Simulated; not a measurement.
# Atomic motion in the optical modes of LiCl

LiCl, hexagonal, space group P6₃mc (No. 186); a = 3.800 Å and c = 6.038 Å. Drawn are two of the zone-centre modes. The arrows give direction and relative size of each atom's displacement. Modes computed with LDA by linear response.

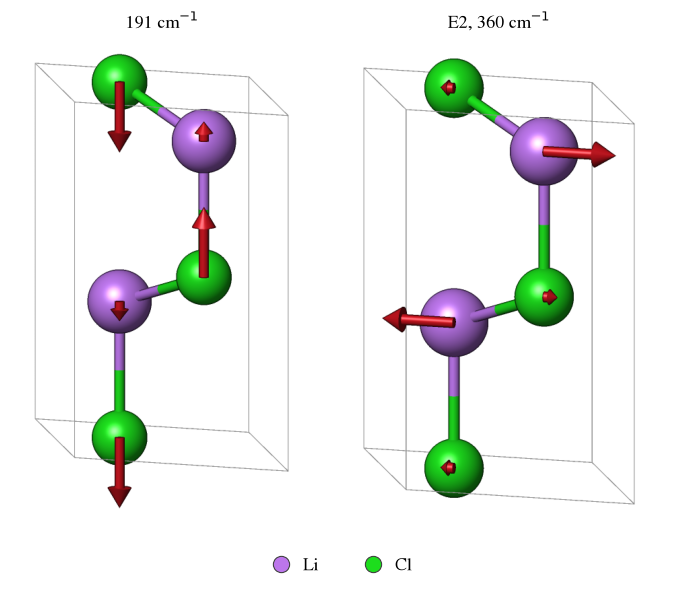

The mode at 191 cm⁻¹: Cl has 98 % of the kinetic energy. It absorbs no infrared light. The E2 mode at 360 cm⁻¹ is twofold, so the motion can also point elsewhere; in it Li has 84 % of the kinetic energy. It absorbs no infrared light.

LiCl normally takes another structure (Fm3̄m).

Run time: 26 s on 4 threads of Arm Neoverse N1, shared host (DFPT phonons, LDA, LiCl, 4 atoms, k-mesh 6×6×4, cutoff 420 eV).
